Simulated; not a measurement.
**Single-point calculation of CH₂MgSi**

The run: single-point calculation of CH₂MgSi, SMILES [MgH][C]#[SiH]. Method and program: RKS PBE-D4/def2-TZVPP.

The geometry is a minimum found at another level. The geometry comes from this level: PBE0-D4/def2-TZVP.

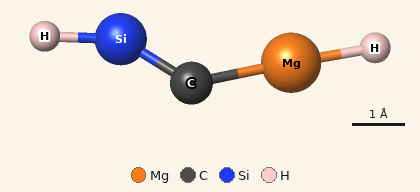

**Figure 1.** The structure (ball-and-stick view, seen at a tilt). Sticks mark near contacts.

## The input
```yaml
crystal:
  periodic: [false, false, false]
  atoms:
    - {symbol: Mg, position_ang: [-1.621222, -0.050714, -0.500572]}
    - {symbol: C, position_ang: [0.260594, -0.657793, -0.036070]}
    - {symbol: Si, position_ang: [1.571049, 0.180066, 0.507595]}
    - {symbol: H, position_ang: [-3.206797, 0.411627, -0.899234]}
    - {symbol: H, position_ang: [2.996376, 0.116824, 0.928281]}
basis:
  gaussian: {orbitals: def2-TZVPP}
hamiltonian: {xc: pbe, dispersion: d4}
```

Command:
```bash
dft run in.yaml --threads 2 --pin off --events-out ev --progress --plain --max-ram 4352MiB
```

## Log
```
Functional definition: PBE
  name "PBE"
  cite "Perdew, Burke & Ernzerhof, Phys. Rev. Lett. 77, 3865 (1996) doi:10.1103/PhysRevLett.77.3865"
  parent pbe
  parameter kappa = 0.804
  parameter beta = 0.06672455060314922
  exchange = pbe_x(kappa = kappa, mu = beta*pi^2/3)
  correlation = pbe_c(beta = beta)
874 factors; their error is unknown
mean field evaluation 1: about -14355.4979 eV, gradient 9.3e1 eV
mean field evaluation 2: about -14230.8603 eV, gradient 1.5e2 eV
mean field evaluation 4: about -14376.1696 eV, gradient 2.9e1 eV
mean field evaluation 8: about -14379.1589 eV, gradient 1.7e-1 eV
mean field evaluation 16: about -14379.1373 eV, gradient 5.1e-5 eV
mean field -14379.13734504 eV, -528.4235509009 hartree, gradient 5.5e-5 eV, S^2 0.000000; 0 other end points of the search recorded, 0 dependent functions left out
reference -14379.13739154 eV, -528.4235526099 hartree; 17, 17 occupied and 116, 116 virtual orbitals, 874 factors
Total energy: -14379.23806312 eV, -528.4272522222 hartree
```

## Results in brief

| quantity | value |
| --- | --- |
| outcome | converged |
| total energy | −14379.2381 eV |
| mean-field energy | −14379.1374 eV |
| dispersion energy | −0.1007 eV |
| SCF solution under orbital rotations | stable |
| hardware | 2 threads of Arm Neoverse V1, 23 GiB of memory available, shared host |
| wall time | 1.1 s (CPU time 1.9 s) |
| peak memory | 0.14 GiB |
